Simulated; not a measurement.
# YSe: varying the input

The task: vary one input for YSe at random, run each variation, and where one fails, undo its changes one group at a time.

Program: an electronic-structure code. Level of theory: DFT PBE, scalar-relativistic, plane waves, PAW for the reference; the trials change it, as their inputs show. These are calculated values, not measurements.

15 further runs of the same task are left out: 3 for a known fault of the program, 4 that didn't finish, 8 set aside as unsound or not needed.

### Step 1. The structure to begin with

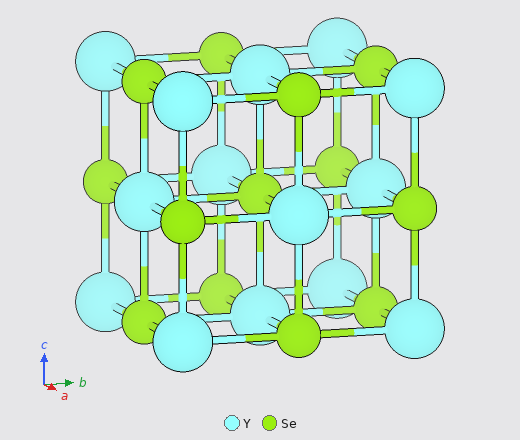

The starting structure, seen slightly off an axis (yttrium light teal, selenium green). Atoms on the faces are drawn again on the opposite ones. The cell drawn here is the conventional one.

Coordinates:

```xyz
2
Lattice="0.0000 2.8750 2.8750 2.8750 0.0000 2.8750 2.8750 2.8750 0.0000" Properties=species:S:1:pos:R:3 pbc="T T T"
Y     0.0000    0.0000    0.0000
Se    2.8750    2.8750    2.8750
```

Source of the structure: the Crystallography Open Database. It is taken as it stands there.

### Step 2. The reference input

Contents of input.yaml:

```yaml
crystal:
  lattice:
    - [0.0, 2.875, 2.875]
    - [2.875, 0.0, 2.875]
    - [2.875, 2.875, 0.0]
  atoms:
    - { symbol: "Y", position: [0.0, 0.0, 0.0] }
    - { symbol: Se, position: [0.5, 0.5, 0.5] }
basis:
  ecutwfc: 420
kpoints:
  mp_grid: { grid: [4, 4, 4] }
hamiltonian:
  xc: pbe
scf:
  occupations: { method: gaussian, width: 0.1 }
output:
  forces: true
  stress: true
  eigenvalues: true
```

Its results, from an earlier run: -4660.6575 eV/atom at zero smearing, pressure 0.88 GPa, largest force 0.000 eV/Å, no gap on the mesh, in 6 SCF cycles and 1.6 s.

These settings were drawn at random to show what each does; none of the numbers is a converged property of the crystal. Energies are extrapolated to zero smearing. Many trials also carry a cap on SCF cycles, which stays when other changes are undone.

### Step 3. Trial 1

Contents of input.yaml:

```yaml
crystal:
  lattice:
    - [0.0, 2.875, 2.875]
    - [2.875, 0.0, 2.875]
    - [2.875, 2.875, 0.0]
  atoms:
    - { symbol: "Y", position: [0.4671442184, 0.0353798274, -0.326971216] }
    - { symbol: Se, position: [0.6306499952, 0.6917740219, 0.3565385738] }
basis:
  ecutwfc: 40
  ecutrho_ratio: 10
kpoints:
  mp_grid: { grid: [4, 4, 4] }
hamiltonian:
  xc: pbesol
  dispersion: none
scf:
  occupations: { method: tetrahedron }
  lower_state_search: standard
  eigensolver: { mixed_precision: false }
  convergence: { dr2_threshold: "1e-3 eV" }
  max_iter: 67
output:
  forces: true
  stress: true
  eigenvalues: true
```

The run is started by

```console
$ dft run input.yaml --threads 1 --pin off --max-ram 1331MiB --backend cpu --events-out ev --progress --plain --runs-dir out
```

The log of the run (excerpt; [...] marks lines left out):

```text
Warning: output.forces, output.stress, relax.cell or npt_langevin: where a Kohn–Sham band that disperses or a degenerate level is filled in part under the method tetrahedron, the forces or the stress that this run publishes need not agree with its energy (scf.occupations.method in the [...]
Warning: basis.ecutwfc = 40 eV is below the records' recommended 420 eV, and the density's cutoff is lower with it unless basis.ecutrho_ratio is high enough to keep the records' density cutoff: compare with a run at a higher cutoff
Warning: basis.ecutrho_ratio = 10 (ecutrho = 400 eV) is below the records' recommended 1680 eV
Warning: scf.convergence.dr2_threshold = 1e-3 eV is looser than this run's default, which is 1e-7 eV or tighter. The error in the forces grows as the threshold's square root, so leave the key out unless less accurate forces are enough
Warning: output.stress: scf.convergence.dr2_threshold = 1e-3 eV is looser than the 2e-10 eV advised for a printed stress (1e-10 eV for each atom of the cell: 2). What an SCF threshold leaves in a stress goes as its square root, and in the free energy as the threshold itself, and one [...]
Warning: RAYON_NUM_THREADS=1 ignored (pool sized by the plan → 1); use --threads N
[...]
Pseudopotentials: kind: paw
Pseudopotential: Y, paw, valence charge 11, recommended cutoff 420 eV (normal), Y.paw
Pseudopotential: Se, paw, valence charge 16, recommended cutoff 420 eV (normal), Se.paw
Functional definition: PBEsol
[...]
Crystal: 2 atoms, lattice volume = 47.527 Å³
Basis set: ecut = 40 eV, 27 PW (Γ), exchange–correlation on 30×30×30 points (8 copies of the dense FFT grid, shifted against one another)
Bands: 18, of which v1, the nominal top of the filled ones, is band 14 counted from 1 (13 counted from 0)
Symmetry: 1 space group operations
Space group: P1 (ITA 1), of the structure as read, at distance tolerance 3.6e-5 Å
k-points: 36 of 64 (time reversal used)
[...]
SCF iter   1: F=—  HF=-8547.290099 eV  |F-HF|=—  |Δ(HF+E_count)|=         —  Δρ=1.85e0  dr2=1.24e3  ethr=1.77e-3  ⟨swp⟩=1.0  Hψ=1018  notcnv=0
[...]
SCF iter   8: F=-7255.543327 eV  HF=-7255.543335 eV  |F-HF|=8.08e-6  |Δ(HF+E_count)|=   1.48e-4  Δρ=1.23e-4  dr2=1.32e-5  ethr=1.36e-6  ⟨swp⟩=3.0  Hψ=1402  notcnv=0
[...]
SCF converged after 8 iterations
Stability not checked: this state was not tested for a lower state beside it, because cold or Methfessel-Paxton smearing, or corrected tetrahedra, fill the levels in a way that the test cannot read (fill_not_monotonic; see scf.lower_state_search)
Free energy (F): -7255.543327 eV
[...]
E sigma→0 (E₀):  -7255.543327 eV
Entropy (-TS):   -0.000792 eV (-0.396 meV/atom)
Fermi energy:    22.978141 eV
[...]
--- Forces (eV/Å), atoms counted from 1 ---
  atom   1  Y    139.43771285    32.63296841    31.16644648
  atom   2  Se  -139.39925017   -32.64996469   -31.18677046
[...]
--- Stress (GPa, compression-positive) ---
    -3265.213206     263.148108     329.780952
      263.148115   -4227.407530      32.230822
      329.780958      32.230823   -4160.928795
  P = ⅓ Tr σ = -3884.5165 GPa (-38845.165 kbar)
--- Band table (eV; the first three rows and the last of 36) ---
  k-point 0: bands = ["-66.0919", "-36.3685", "-21.5211", "-11.1795", "-10.1295", "-4.8237", "-1.6724", "1.7978", "5.4674", "9.0358", "13.4249", "17.8663", "19.4894", "21.9011", "26.3288", "27.3580", "30.2524", "31.2083"]
[...]
```

Wall time 1.7 s (1 thread of an x86-64 CPU, shared host); peak memory 0.27 GiB.

The run converges in 8 SCF iterations on 36 irreducible k-points: pressure -3885 GPa, largest force 146.558 eV/Å, no gap on the mesh. It warns that the cutoff lies under the recommended one; that the SCF threshold is loose for the forces; that the forces don't sum to zero; that forces and stress under tetrahedra may miss the energy's slope; that the typed SCF threshold is loose for the stress.

### Step 4. Trial 2

Edit input.yaml of step 2 so:

```diff
@@ -9,5 +9,5 @@
 basis:
-  ecutwfc: 420
+  ecutwfc: 510
 kpoints:
-  mp_grid: { grid: [4, 4, 4] }
+  mp_grid: { grid: [2, 2, 2], shift: [0.25, 0.25, 0.25] }
 hamiltonian:
@@ -15,3 +15,5 @@
 scf:
-  occupations: { method: gaussian, width: 0.1 }
+  occupations: { method: cold, width: 0.28 }
+  eigensolver: { mixed_precision: false }
+  max_iter: 85
 output:
```

The run is started by

```console
$ dft run input.yaml --threads 1 --pin off --max-ram 1331MiB --backend cpu --events-out ev --progress --plain --runs-dir out
```

The log of the run (excerpt; [...] marks lines left out):

```text
Warning: crystal.symmetry: narrowed to the stabiliser of the k-point mesh — unitary ops 48 → 12; excluded 36 operations that carry the 2×2×2 mesh (shift [0.25, 0.25, 0.25]) neither onto itself nor onto its reverse (the run samples exactly the mesh kpoints.mp_grid names, as under [...]
Warning: RAYON_NUM_THREADS=1 ignored (pool sized by the plan → 1); use --threads N
[...]
Pseudopotentials: kind: paw
Pseudopotential: Y, paw, valence charge 11, recommended cutoff 420 eV (normal), Y.paw
Pseudopotential: Se, paw, valence charge 16, recommended cutoff 420 eV (normal), Se.paw
Functional definition: PBE
[...]
Crystal: 2 atoms, lattice volume = 47.527 Å³
Basis set: ecut = 510 eV, 1243 PW (Γ), exchange–correlation on 60×60×60 points (8 copies of the dense FFT grid, shifted against one another)
Bands: 18, of which v1, the nominal top of the filled ones, is band 14 counted from 1 (13 counted from 0)
Symmetry: 12 space group operations
k-points: 4 of 8
[...]
Free energy (F): -9321.466784 eV
[...]
E sigma→0 (E₀):  -9321.456012 eV
Entropy (-TS):   -0.032315 eV (-16.158 meV/atom)
Fermi energy:    12.724370 eV
Step filling:    the computed levels leave a gap of 0.1222 eV = 0.4 smearing widths at the electron count; against every level under it full and every level over it empty, smearing changes F+E_penalty+E_count by -17.730 meV and its σ→0 estimate by -6.959 meV
[...]
--- Forces (eV/Å), atoms counted from 1 ---
  atom   1  Y     -0.00000000     0.00000000    -0.00000000
  atom   2  Se     0.00000000     0.00000000     0.00000000
[...]
--- Stress (GPa, compression-positive) ---
        0.722748      -0.616024      -0.616024
       -0.616024       0.722748      -0.616024
       -0.616024      -0.616024       0.722748
  P = ⅓ Tr σ = 0.7227 GPa (7.227 kbar)
--- Band table (eV) ---
  k-point 0: bands = ["-36.1427", "-36.1427", "-36.1333", "-36.1307", "-36.1307", "-31.0065", "-10.9885", "-10.9885", "-10.9835", "-2.1953", "8.8327", "9.3392", "9.3392", "12.6769", "12.7990", "12.7990", "13.9671", "13.9671"]
[...]
```

Run time: 1.7 s. Hardware: 1 thread of an x86-64 CPU, shared host; peak memory 0.31 GiB.

The run converges in 7 SCF iterations on 4 irreducible k-points: energy 70.6 meV per atom below the reference, pressure 0.72 GPa, no gap on the mesh. It warns that the mesh lowers the symmetry.

### Step 5. Trial 3

Edit input.yaml of step 2 so:

```diff
@@ -9,3 +9,4 @@
 basis:
-  ecutwfc: 420
+  ecutwfc: 470
+  ecutrho_ratio: 12
 kpoints:
@@ -16,2 +17,9 @@
   occupations: { method: gaussian, width: 0.1 }
+  mixing:
+    algorithm: anderson
+    ndim: 20
+    preconditioner: local_kerker
+    q_tf: 1.0
+  initial_density: { chi_scale: 0, normalization: atom }
+  max_iter: 84
 output:
```

The run is started by

```console
$ dft run input.yaml --threads 1 --pin off --max-ram 1331MiB --backend cpu --events-out ev --progress --plain --runs-dir out
```

The log of the run (excerpt; [...] marks lines left out):

```text
[...]
SCF converged after 7 iterations
Stability not checked: this state was not tested for a lower state beside it, because the mixer in use, unlike msr1, does not test its closes by its own steps (another_mixer; see scf.mixing.algorithm and scf.lower_state_search)
Free energy (F): -9321.319085 eV
[...]
E sigma→0 (E₀):  -9321.315216 eV
Entropy (-TS):   -0.007737 eV (-3.869 meV/atom)
Fermi energy:    12.450724 eV
[...]
--- Forces (eV/Å), atoms counted from 1 ---
  atom   1  Y     -0.00000000     0.00000000    -0.00000000
  atom   2  Se     0.00000000    -0.00000000    -0.00000000
[...]
--- Stress (GPa, compression-positive) ---
        0.883875      -0.000000       0.000000
       -0.000000       0.883875      -0.000000
        0.000000      -0.000000       0.883875
  P = ⅓ Tr σ = 0.8839 GPa (8.839 kbar)
--- Band table (eV; the first three rows and the last of 8) ---
  k-point 0: bands = ["-36.3003", "-36.3003", "-36.2892", "-36.2892", "-36.2892", "-30.9788", "-10.9447", "-10.9447", "-10.9447", "-2.4177", "9.6935", "9.6935", "9.6935", "12.5269", "12.5269", "12.5269", "13.2850", "13.2850"]
[...]
```

It took 3 s on 1 thread of an x86-64 CPU, shared host; peak memory 0.39 GiB.

The run converges in 7 SCF iterations on 8 irreducible k-points: energy 0.16 meV per atom below the reference, pressure 0.88 GPa, no gap on the mesh.

### Step 6. Trial 4

Edit input.yaml of step 2 so:

```diff
@@ -9,3 +9,4 @@
 basis:
-  ecutwfc: 420
+  ecutwfc: 590
+  xc_grid: 3
 kpoints:
@@ -15,3 +16,4 @@
 scf:
-  occupations: { method: gaussian, width: 0.1 }
+  occupations: { method: fermi_dirac, width: "100 K" }
+  max_iter: 40
 output:
@@ -20 +22,2 @@
   eigenvalues: true
+spin: 2
```

The run is started by

```console
$ dft run input.yaml --threads 1 --pin off --max-ram 1331MiB --backend cpu --events-out ev --progress --plain --runs-dir out
```

The log of the run:

```text
Error: YAML parse error: error: line 23 column 1: unknown field `spin`, expected one of crystal, accuracy, basis, kpoints, hamiltonian, magnetization, projection, total_charge, correlation, batch, efield, external_charges, scf, relax, neb, saddle, md, ramp, phonons, dielectric, real_time, elastic, magnetic_configurations, gw, evaluate, workflow, output, checkpoint, execution
  --> <input>:23:1
   |
21 |   stress: true
22 |   eigenvalues: true
23 | spin: 2
   | ^ unknown field `spin`, expected one of crystal, accuracy, basis, kpoints, hamiltonian, magnetization, projection, total_charge, correlation, batch, efield, external_charges, scf, relax, neb, saddle, md, ramp, phonons, dielectric, real_time, elastic, magnetic_configurations, gw, evaluate, workflow, output, checkpoint, execution
```

Wall time 0.03 s (1 thread, shared host); peak memory 0.05 GiB.

The program refuses the input.

(Continued in part 2 of 2.)
